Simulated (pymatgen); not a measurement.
# X-ray and neutron powder patterns of Ba₂CaCu₂HgO₆

Ba₂CaCu₂HgO₆ (space group P4/mmm, No. 123), a = 3.905 Å and c = 13.059 Å (computed by DFT). Both patterns were computed from this one structure by kinematic theory, for Cu Kα radiation (1.5418 Å) and neutrons of 2.41 Å (nuclear scattering alone). The axis d doesn’t depend on the wavelength, so lines of the same planes stand at the same place.

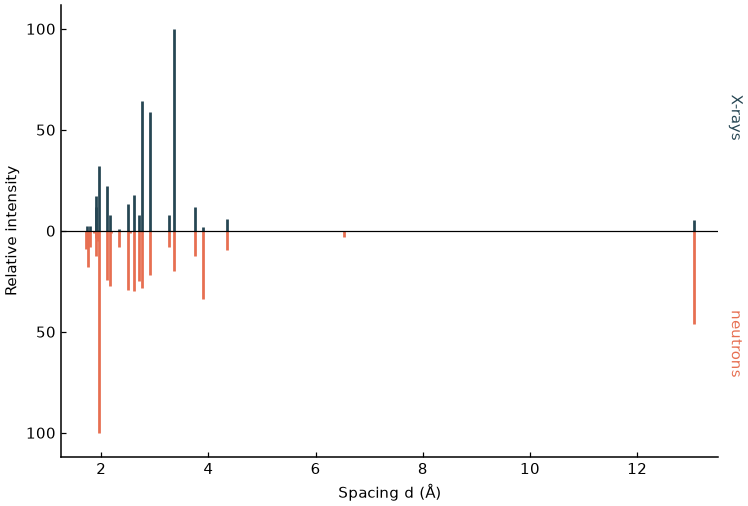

In the range that both cover, (102) (d = 3.351 Å) is the strongest line with X-rays and (200) (d = 1.952 Å) with neutrons. (200) goes from 32 % with X-rays to 100 % with neutrons. (102) goes from 100 % with X-rays to 20 % with neutrons. X-rays scatter from electrons, so Hg with 80 of them outweighs O with 8, and the atoms' scattering falls off towards small d. Neutrons scatter from nuclei, without such a fall-off, and with scattering lengths that have nothing to do with the number of electrons: 12.7 fm for Hg, 5.1 fm for Ba, 7.7 fm for Cu, 4.7 fm for Ca and 5.8 fm for O. The X-ray pattern was computed with B factors of 0.4 to 0.8 Å², the neutron pattern with the atoms at rest. Both patterns are scaled to their strongest line in the range shown; lines under about 0.5 % are missing.

What the underlying runs cost (pymatgen, Ba2CaCu2HgO6), all on 1 thread of Arm Neoverse V2, shared host:

| run | wall time |
| --- | --- |
| X-ray powder pattern | 1.7 s |
| neutron powder pattern | 1.8 s |
